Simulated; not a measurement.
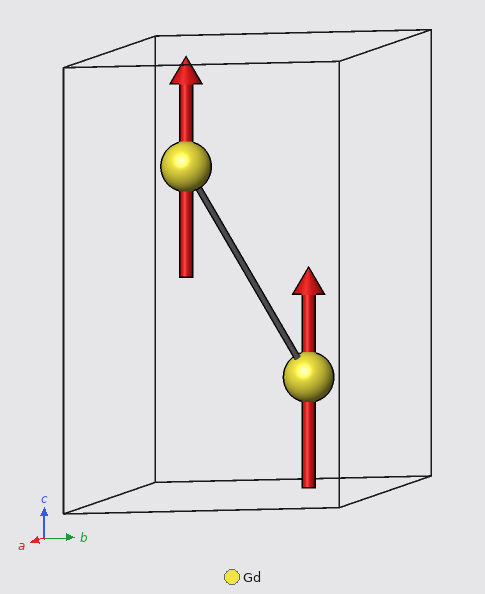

We look at a ball-and-stick model of the crystal slightly off an axis. The edges of the simulation cell are marked. Arrows are the site magnetic moments above 0.25 μB; longer means larger, and red and blue are up and down (without spin-orbit coupling the axis itself is arbitrary).

This is the state reached for Gd. All computed values are from the program, DFT, revPBE, plane waves (420 eV) with PAW, scalar-relativistic. Settings: k-grid 5×5×3, Fermi-Dirac smearing of 0.1 eV, collinear spins.

What is the magnetic arrangement?

Answer. Ferromagnetic (within this cell). Site moments: 2 Gd +7.3 μB. The net spin moment of the whole cell is 15.3 μB, including what lies between the atoms and on sites without an arrow.

The structure comes from a structure as deposited in the Crystallography Open Database. Earlier steps of the study may have refined or changed the cell and positions. An electronic-structure calculation with the program was run on it.

The run behind this (2 atoms in its input) took 2.1 s of wall time on 4 threads (processor not recorded). The program was a development build.
